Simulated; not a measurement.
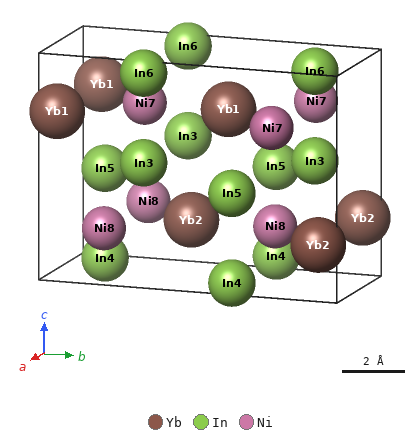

Figure 1. The input geometry (spheres-only view of the cell 2 times as large as that of the calculation, set on its symmetry axes, seen slightly off an axis; atoms are numbered from 1 in the order of the input). An atom can appear more than once, as a periodic image.

**Geometry relaxation, with input and output: YbIn2Ni (part 1 of 2)**

YbIn2Ni (8 atoms in the cell), computed with DFT, PBE, plane waves, PAW, no spin polarisation.

The structure derives from an entry of the Crystallography Open Database. Figures and captions count atoms from 1; the log counts them from 0 in places.

## What the program printed
```
Engine: dft, x86_64-unknown-linux-gnu
Pseudopotentials: kind: paw
Pseudopotential: Yb, paw, valence charge 24, recommended cutoff 420 eV (normal), Yb.paw
Pseudopotential: In, paw, valence charge 13, recommended cutoff 420 eV (normal), In.paw
Pseudopotential: Ni, paw, valence charge 18, recommended cutoff 420 eV (normal), Ni.paw
Functional definition: PBE
  parameter kappa = 0.804
  parameter beta = 0.06672455060314922
  exchange = pbe_x(kappa = kappa, mu = beta*pi^2/3)
  correlation = pbe_c(beta = beta)
Crystal: 8 atoms, lattice volume = 170.319 Å³
Basis set: ecut = 420 eV, 3339 PW (Γ), exchange–correlation on 80×80×108 points (8 copies of the dense FFT grid, shifted against one another)
Bands: 82, of which v1, the nominal top of the filled ones, is band 68 counted from 1 (67 counted from 0)
Symmetry: 8 space group operations
Space group: Cmcm (ITA 63), of the structure as read, at distance tolerance 5.5e-5 Å
k-points: 63 of 256
Non-local potential: Yb, projectors of the file, l = 0: 3, l = 1: 2, l = 2: 2, l = 3: 3
Non-local potential: In, projectors of the file, l = 0: 2, l = 1: 2, l = 2: 2, l = 3: 2
Non-local potential: Ni, projectors of the file, l = 0: 3, l = 1: 2, l = 2: 3, l = 3: 1
PAW form: soft (Blöchl's): semilocal exchange-correlation on the pseudo side does not see the compensation charge
PAW one-centre angular grid: Yb, 590 points (default); XC on 64 Gauss nodes
PAW one-centre angular grid: In, 590 points (default); XC on 64 Gauss nodes
PAW one-centre angular grid: Ni, 590 points (default); XC on 64 Gauss nodes
Initial density: superposition of atomic densities (neutral atoms: chi_scale 0, normalization atom), corrected by the library's trained network
Initial wavefunctions: pseudopotential atomic-orbital guess
Functional: x = pbe(κ = 0.804, μ = 0.2195149727645171), c = pbe(β = 0.06672455060314922)
SCF iter   1: F=—  HF=-61663.942364 eV  |F-HF|=—  |Δ(HF+E_count)|=         —  Δρ=1.09e-2  dr2=2.04e-1  ethr=1.77e-3  ⟨swp⟩=6.0  Hψ=22083  notcnv=0  defer=41
preconditioner: auto → Kerker (q_TF=auto, 2.628 Å⁻¹)  [metal: Δε(μ)=0.006 eV  Ē_g=11.549 eV  σ=0.050 eV  W_gap=0.07  n_scr=54 (ndim 8)  ℏωp=30.6 eV  f_vac=0.000  D(μ)=6.68/eV (n_scr^D=54)]
SCF iter   2: F=—  HF=-61663.925456 eV  |F-HF|=—  |Δ(HF+E_count)|=   1.69e-2  Δρ=4.42e-3  dr2=3.85e-2  ethr=1.50e-4  ⟨swp⟩=2.1  Hψ=9254  notcnv=0  defer=331
SCF iter   3: F=—  HF=-61663.921328 eV  |F-HF|=—  |Δ(HF+E_count)|=   4.13e-3  Δρ=5.48e-4  dr2=1.40e-3  ethr=2.83e-5  ⟨swp⟩=1.4  Hψ=5123  notcnv=0  defer=331
SCF iter   4: F=—  HF=-61663.921235 eV  |F-HF|=—  |Δ(HF+E_count)|=   9.32e-5  Δρ=3.09e-4  dr2=1.59e-4  ethr=1.03e-6  ⟨swp⟩=2.0  Hψ=8765  notcnv=0  defer=331
SCF iter   5: F=—  HF=-61663.921310 eV  |F-HF|=—  |Δ(HF+E_count)|=   7.52e-5  Δρ=2.52e-4  dr2=6.80e-5  ethr=1.17e-7  ⟨swp⟩=2.0  Hψ=8662  notcnv=0  defer=331
SCF iter   6: F=—  HF=-61663.921445 eV  |F-HF|=—  |Δ(HF+E_count)|=   1.35e-4  Δρ=1.03e-4  dr2=2.59e-5  ethr=5.00e-8  ⟨swp⟩=2.0  Hψ=8531  notcnv=0  defer=331
SCF iter   7: F=—  HF=-61663.921437 eV  |F-HF|=—  |Δ(HF+E_count)|=   8.26e-6  Δρ=9.96e-5  dr2=1.66e-5  ethr=1.91e-8  ⟨swp⟩=2.0  Hψ=8699  notcnv=0  defer=331
SCF iter   8: F=—  HF=-61663.921437 eV  |F-HF|=—  |Δ(HF+E_count)|=   3.28e-7  Δρ=2.07e-5  dr2=7.10e-7  ethr=1.22e-8  ⟨swp⟩=1.3  Hψ=4707  notcnv=0  defer=331
SCF iter   9: F=-61663.921436 eV  HF=-61663.921436 eV  |F-HF|=5.39e-8  |Δ(HF+E_count)|=   3.71e-8  Δρ=7.10e-6  dr2=7.39e-8  ethr=7.35e-11  ⟨swp⟩=10.2  Hψ=32951  notcnv=0
SCF 1 converged in 9 iterations: F = -61663.921436 eV  dr2 = 7.39e-8
  greatest PAW one-centre occupation: 1.001 electrons in one spin orbital (limit 2), on the Ni atom at site 7 (counted from 0), in its partial waves of l = 1
relax step   1: F+E_penalty+E_count = -61663.92143641 eV  Δ(F+E_penalty+E_count) = +0.000e0 eV  max|allowed force component| = 7.358e-2 eV/Å  Δτ_max = 0.0000 Å  P = +0.461 GPa  Ω = 170.319 Å³  (9 SCF iters, dr2 threshold 1.00e-7 eV, accepted)
Crystal: 8 atoms, lattice volume = 171.547 Å³
Basis set: ecut = 420 eV, 3347 PW (Γ), exchange–correlation on 80×80×108 points (8 copies of the dense FFT grid, shifted against one another)
Initial density: handed on by an earlier stage of this run
Initial wavefunctions: those handed on with the density
iter 1 solved again at ethr=1.69e-5 eV; its pass at ethr=3.10e-3 eV (dr2=2.30e-2 eV) is discarded
SCF iter   1: F=—  HF=-61663.926605 eV  |F-HF|=—  |Δ(HF+E_count)|=         —  Δρ=3.15e-3  dr2=2.13e-2  ethr=1.69e-5  ⟨swp⟩=3.0  Hψ=30848  notcnv=0
preconditioner: auto → Kerker (q_TF=auto, 2.625 Å⁻¹)  [metal: Δε(μ)=0.009 eV  Ē_g=11.496 eV  σ=0.050 eV  W_gap=0.11  n_scr=54 (ndim 8)  ℏωp=30.5 eV  f_vac=0.000  D(μ)=7.46/eV (n_scr^D=58)]
SCF iter   2: F=—  HF=-61663.925068 eV  |F-HF|=—  |Δ(HF+E_count)|=   1.54e-3  Δρ=1.48e-3  dr2=6.44e-3  ethr=1.57e-5  ⟨swp⟩=1.0  Hψ=5168  notcnv=0
SCF iter   3: F=—  HF=-61663.924451 eV  |F-HF|=—  |Δ(HF+E_count)|=   6.17e-4  Δρ=3.11e-4  dr2=4.35e-4  ethr=4.74e-6  ⟨swp⟩=1.6  Hψ=6055  notcnv=0
SCF iter   4: F=—  HF=-61663.924581 eV  |F-HF|=—  |Δ(HF+E_count)|=   1.30e-4  Δρ=1.64e-4  dr2=4.48e-5  ethr=3.20e-7  ⟨swp⟩=2.1  Hψ=8354  notcnv=0
SCF iter   5: F=—  HF=-61663.924571 eV  |F-HF|=—  |Δ(HF+E_count)|=   9.66e-6  Δρ=4.95e-5  dr2=5.39e-6  ethr=3.30e-8  ⟨swp⟩=2.0  Hψ=9133  notcnv=0
SCF iter   6: F=—  HF=-61663.924570 eV  |F-HF|=—  |Δ(HF+E_count)|=   1.36e-6  Δρ=2.59e-5  dr2=1.46e-6  ethr=5.88e-10  ⟨swp⟩=9.6  Hψ=33486  notcnv=0
SCF iter   7: F=-61663.924569 eV  HF=-61663.924570 eV  |F-HF|=3.24e-7  |Δ(HF+E_count)|=   3.63e-7  Δρ=1.40e-5  dr2=3.86e-7  ethr=5.88e-10  ⟨swp⟩=7.1  Hψ=26614  notcnv=0
SCF 2 converged in 7 iterations: F = -61663.924569 eV  dr2 = 3.86e-7
relax step   2: F+E_penalty+E_count = -61663.92456943 eV  Δ(F+E_penalty+E_count) = -3.133e-3 eV  max|allowed force component| = 8.965e-2 eV/Å  Δτ_max = 0.0257 Å  P = -0.210 GPa  Ω = 171.547 Å³  energy of the carried Pulay correction = -4.098e-4 eV  (7 SCF iters, dr2 threshold 8.00e-7 eV, accepted)
Crystal: 8 atoms, lattice volume = 171.534 Å³
iter 1 solved again at ethr=1.92e-6 eV; its pass at ethr=3.10e-3 eV (dr2=2.61e-3 eV) is discarded
SCF iter   1: F=—  HF=-61663.929377 eV  |F-HF|=—  |Δ(HF+E_count)|=         —  Δρ=1.06e-3  dr2=2.51e-3  ethr=1.92e-6  ⟨swp⟩=3.0  Hψ=23201  notcnv=0
preconditioner: auto → Kerker (q_TF=auto, 2.625 Å⁻¹)  [metal: Δε(μ)=0.010 eV  Ē_g=11.505 eV  σ=0.050 eV  W_gap=0.11  n_scr=54 (ndim 8)  ℏωp=30.5 eV  f_vac=0.000  D(μ)=7.59/eV (n_scr^D=58)]
SCF iter   2: F=—  HF=-61663.929016 eV  |F-HF|=—  |Δ(HF+E_count)|=   3.61e-4  Δρ=5.67e-4  dr2=1.00e-3  ethr=1.84e-6  ⟨swp⟩=1.4  Hψ=5209  notcnv=0
SCF iter   3: F=—  HF=-61663.928834 eV  |F-HF|=—  |Δ(HF+E_count)|=   1.82e-4  Δρ=1.34e-4  dr2=4.17e-5  ethr=7.36e-7  ⟨swp⟩=2.2  Hψ=9087  notcnv=0
SCF iter   4: F=—  HF=-61663.929016 eV  |F-HF|=—  |Δ(HF+E_count)|=   1.82e-4  Δρ=5.58e-5  dr2=1.07e-5  ethr=3.06e-8  ⟨swp⟩=2.4  Hψ=10021  notcnv=0
SCF iter   5: F=—  HF=-61663.929014 eV  |F-HF|=—  |Δ(HF+E_count)|=   2.01e-6  Δρ=2.63e-5  dr2=2.36e-6  ethr=7.88e-9  ⟨swp⟩=2.2  Hψ=8265  notcnv=0
SCF iter   6: F=-61663.929014 eV  HF=-61663.929014 eV  |F-HF|=2.43e-7  |Δ(HF+E_count)|=   2.70e-7  Δρ=1.32e-5  dr2=2.46e-7  ethr=3.69e-10  ⟨swp⟩=7.1  Hψ=33077  notcnv=0
SCF 3 converged in 6 iterations: F = -61663.929014 eV  dr2 = 2.46e-7
relax step   3: F+E_penalty+E_count = -61663.92901361 eV  Δ(F+E_penalty+E_count) = -4.444e-3 eV  max|allowed force component| = 2.231e-2 eV/Å  Δτ_max = 0.0130 Å  P = -0.104 GPa  Ω = 171.534 Å³  energy of the carried Pulay correction = -4.055e-4 eV  (6 SCF iters, dr2 threshold 5.02e-7 eV, accepted)
Crystal: 8 atoms, lattice volume = 171.197 Å³
Basis set: ecut = 420 eV, 3343 PW (Γ), exchange–correlation on 80×80×108 points (8 copies of the dense FFT grid, shifted against one another)
iter 1 solved again at ethr=2.38e-7 eV; its pass at ethr=3.10e-3 eV (dr2=3.23e-4 eV) is discarded
SCF iter   1: F=—  HF=-61663.929804 eV  |F-HF|=—  |Δ(HF+E_count)|=         —  Δρ=4.22e-4  dr2=2.63e-4  ethr=2.38e-7  ⟨swp⟩=3.4  Hψ=25150  notcnv=0
preconditioner: auto → Kerker (q_TF=auto, 2.626 Å⁻¹)  [metal: Δε(μ)=0.010 eV  Ē_g=11.506 eV  σ=0.050 eV  W_gap=0.11  n_scr=54 (ndim 8)  ℏωp=30.6 eV  f_vac=0.000  D(μ)=7.27/eV (n_scr^D=58)]
SCF iter   2: F=—  HF=-61663.929781 eV  |F-HF|=—  |Δ(HF+E_count)|=   2.28e-5  Δρ=2.03e-4  dr2=7.07e-5  ethr=1.93e-7  ⟨swp⟩=1.0  Hψ=5166  notcnv=0
SCF iter   3: F=—  HF=-61663.929936 eV  |F-HF|=—  |Δ(HF+E_count)|=   1.55e-4  Δρ=4.86e-5  dr2=4.20e-6  ethr=5.20e-8  ⟨swp⟩=2.9  Hψ=10279  notcnv=0
SCF iter   4: F=—  HF=-61663.929935 eV  |F-HF|=—  |Δ(HF+E_count)|=   6.95e-7  Δρ=2.47e-5  dr2=1.19e-6  ethr=3.09e-9  ⟨swp⟩=2.0  Hψ=9083  notcnv=0
SCF iter   5: F=—  HF=-61663.929935 eV  |F-HF|=—  |Δ(HF+E_count)|=   3.34e-7  Δρ=9.26e-6  dr2=2.54e-7  ethr=8.78e-10  ⟨swp⟩=2.0  Hψ=9202  notcnv=0
SCF iter   6: F=-61663.929934 eV  HF=-61663.929935 eV  |F-HF|=1.46e-7  |Δ(HF+E_count)|=   6.56e-8  Δρ=7.33e-6  dr2=8.75e-8  ethr=1.71e-10  ⟨swp⟩=8.7  Hψ=30162  notcnv=0
SCF 4 converged in 6 iterations: F = -61663.929934 eV  dr2 = 8.75e-8
relax step   4: F+E_penalty+E_count = -61663.92993449 eV  Δ(F+E_penalty+E_count) = -9.209e-4 eV  max|allowed force component| = 1.302e-2 eV/Å  Δτ_max = 0.0012 Å  P = +0.036 GPa  Ω = 171.197 Å³  energy of the carried Pulay correction = -2.935e-4 eV  (6 SCF iters, dr2 threshold 2.32e-7 eV, accepted)
Crystal: 8 atoms, lattice volume = 171.328 Å³
Basis set: ecut = 420 eV, 3335 PW (Γ), exchange–correlation on 80×80×108 points (8 copies of the dense FFT grid, shifted against one another)
iter 1 solved again at ethr=8.36e-7 eV; its pass at ethr=3.10e-3 eV (dr2=1.14e-3 eV) is discarded
SCF iter   1: F=—  HF=-61663.930332 eV  |F-HF|=—  |Δ(HF+E_count)|=         —  Δρ=6.64e-4  dr2=8.49e-4  ethr=8.36e-7  ⟨swp⟩=3.1  Hψ=26611  notcnv=0
preconditioner: auto → Kerker (q_TF=auto, 2.625 Å⁻¹)  [metal: Δε(μ)=0.013 eV  Ē_g=11.509 eV  σ=0.050 eV  W_gap=0.15  n_scr=54 (ndim 8)  ℏωp=30.6 eV  f_vac=0.000  D(μ)=6.71/eV (n_scr^D=54)]
SCF iter   2: F=—  HF=-61663.930280 eV  |F-HF|=—  |Δ(HF+E_count)|=   5.18e-5  Δρ=3.36e-4  dr2=2.64e-4  ethr=6.24e-7  ⟨swp⟩=1.0  Hψ=5166  notcnv=0
SCF iter   3: F=—  HF=-61663.930247 eV  |F-HF|=—  |Δ(HF+E_count)|=   3.33e-5  Δρ=4.97e-5  dr2=7.44e-6  ethr=1.94e-7  ⟨swp⟩=2.0  Hψ=6427  notcnv=0
SCF iter   4: F=—  HF=-61663.930422 eV  |F-HF|=—  |Δ(HF+E_count)|=   1.75e-4  Δρ=3.33e-5  dr2=1.23e-6  ethr=5.47e-9  ⟨swp⟩=2.9  Hψ=11095  notcnv=0
SCF iter   5: F=—  HF=-61663.930422 eV  |F-HF|=—  |Δ(HF+E_count)|=   2.55e-7  Δρ=1.47e-5  dr2=2.63e-7  ethr=9.08e-10  ⟨swp⟩=2.6  Hψ=9722  notcnv=0
SCF iter   6: F=—  HF=-61663.930421 eV  |F-HF|=—  |Δ(HF+E_count)|=   1.48e-7  Δρ=5.63e-6  dr2=5.27e-8  ethr=4.04e-11  ⟨swp⟩=6.7  Hψ=32780  notcnv=0
SCF iter   7: F=-61663.930421 eV  HF=-61663.930421 eV  |F-HF|=6.48e-9  |Δ(HF+E_count)|=   1.31e-9  Δρ=2.19e-6  dr2=1.13e-8  ethr=3.88e-11  ⟨swp⟩=5.1  Hψ=22270  notcnv=0
SCF 5 converged in 7 iterations: F = -61663.930421 eV  dr2 = 1.13e-8
relax step   5: F+E_penalty+E_count = -61663.93042142 eV  Δ(F+E_penalty+E_count) = -4.869e-4 eV  max|allowed force component| = 2.748e-3 eV/Å  Δτ_max = 0.0044 Å  P = +0.019 GPa  Ω = 171.328 Å³  energy of the carried Pulay correction = -3.369e-4 eV  (7 SCF iters, dr2 threshold 5.50e-8 eV, accepted)
Initial wavefunctions: pseudopotential atomic-orbital guess (no wavefunctions were taken with the density)
iter 1 solved again at ethr=2.59e-8 eV; its pass at ethr=3.10e-3 eV (dr2=3.52e-5 eV) is discarded
SCF iter   1: F=—  HF=-61663.930297 eV  |F-HF|=—  |Δ(HF+E_count)|=         —  Δρ=1.84e-4  dr2=1.36e-6  ethr=2.59e-8  ⟨swp⟩=5.4  Hψ=41671  notcnv=0
preconditioner: auto → Kerker (q_TF=auto, 2.625 Å⁻¹)  [metal: Δε(μ)=0.014 eV  Ē_g=11.508 eV  σ=0.050 eV  W_gap=0.15  n_scr=54 (ndim 8)  ℏωp=30.6 eV  f_vac=0.000  D(μ)=6.76/eV (n_scr^D=54)]
SCF iter   2: F=—  HF=-61663.930686 eV  |F-HF|=—  |Δ(HF+E_count)|=   3.89e-4  Δρ=9.35e-5  dr2=3.68e-7  ethr=9.98e-10  ⟨swp⟩=1.6  Hψ=5786  notcnv=0
SCF iter   3: F=—  HF=-61663.930761 eV  |F-HF|=—  |Δ(HF+E_count)|=   7.53e-5  Δρ=2.55e-6  dr2=1.31e-8  ethr=2.71e-10  ⟨swp⟩=2.0  Hψ=8979  notcnv=0
SCF iter   4: F=—  HF=-61663.930761 eV  |F-HF|=—  |Δ(HF+E_count)|=   1.88e-9  Δρ=1.01e-6  dr2=1.24e-9  ethr=9.62e-12  ⟨swp⟩=2.5  Hψ=9006  notcnv=0
SCF iter   5: F=—  HF=-61663.930761 eV  |F-HF|=—  |Δ(HF+E_count)|=   3.67e-9  Δρ=5.31e-7  dr2=2.91e-10  ethr=1.00e-12  ⟨swp⟩=2.0  Hψ=9128  notcnv=0
SCF iter   6: F=-61663.930761 eV  HF=-61663.930761 eV  |F-HF|=5.09e-11  |Δ(HF+E_count)|=  5.97e-10  Δρ=1.67e-7  dr2=5.35e-11  ethr=1.00e-12  ⟨swp⟩=6.1  Hψ=23949  notcnv=0
SCF 6 converged in 6 iterations: F = -61663.930761 eV  dr2 = 5.35e-11
relax step   6: F+E_penalty+E_count = -61663.93076109 eV  Δ(F+E_penalty+E_count) = -3.397e-4 eV  max|allowed force component| = 2.802e-3 eV/Å  Δτ_max = 0.0000 Å  P = +0.018 GPa  Ω = 171.328 Å³  stress off target by 3.88e-2 GPa  SCF on the basis re-selected at this cell (its energy is not comparable with the rows above)  (6 SCF iters)
```

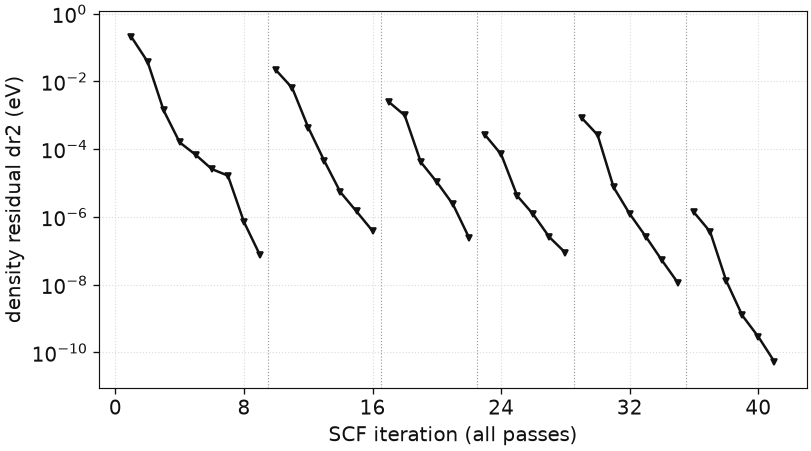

Figure 2. Convergence of the self-consistent field: density residual dr2 against the SCF iteration. The dotted lines part the SCF passes of the relaxation: geometry steps, rejected trials and re-solves on a re-selected basis. The 6 passes take 6 to 9 iterations each, 41 in all.

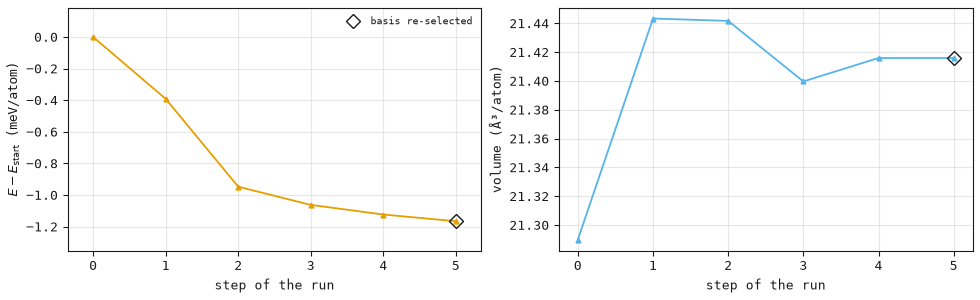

Figure 3. Progress of the relaxation, step by step (the first geometry is step 0 here and step 1 in the log).

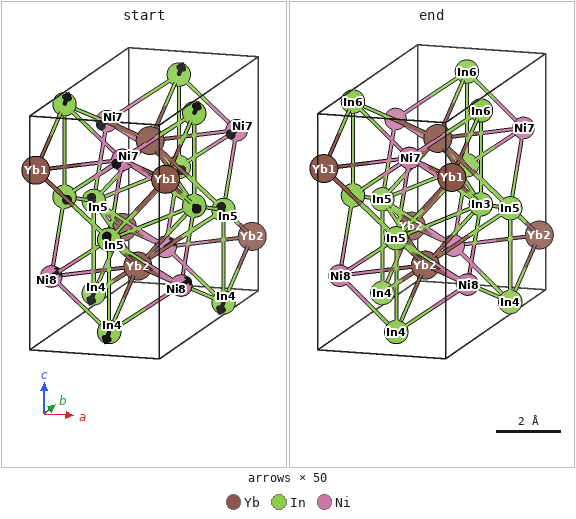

Figure 4. Before (left) and after (right) the relaxation, at one scale (ball-and-stick view of the cell 2 times as large as that of the calculation, set on its symmetry axes, seen slightly off an axis). The black arrows give the displacements (without the part carried along by the change of the cell), magnified 50 times. The largest moves relative to the cell, 0.018 Å, are those of Ni7 and Ni8. By element the largest moves are Ni 0.018 Å, In 0.012 Å, Yb 0.001 Å. Cell: a 4.321 → 4.260 Å (−1.4 %), b 10.364 → 10.475 Å (+1.1 %), c 7.606 → 7.678 Å (+0.9 %). Volume +0.6 %. Distances before and after: Yb1–Ni7 2.912 → 2.962 Å, Yb1–In3 3.358 → 3.405 Å, In3–In6 3.006 → 3.047 Å, In3–Ni8 2.682 → 2.699 Å. The space group stays Cmcm (No. 63). The energy falls by 1.1 meV per atom in 4 geometry steps. Largest force component: 0.074 eV/Å at the start, 0.0028 eV/Å at the end. Pressure: 0.46 GPa at the start and 0.02 GPa at the end. A last SCF at the same geometry on a re-selected plane-wave basis shifts the energy by next to nothing (0.0 meV per atom). (Atoms are counted from 1 in the order of the input.)

Run time: the run behind this (8 atoms in its input) needed 36 s on 8 threads of Intel Xeon 6975P-C (Granite Rapids), with a peak memory of 1.4 GiB. Launch command: `dft run input.yaml --threads 8 --pin off --max-ram 14336MiB --backend cpu --events-out ev --progress --plain --runs-dir out`. The host was shared with other jobs. The program was a development build.
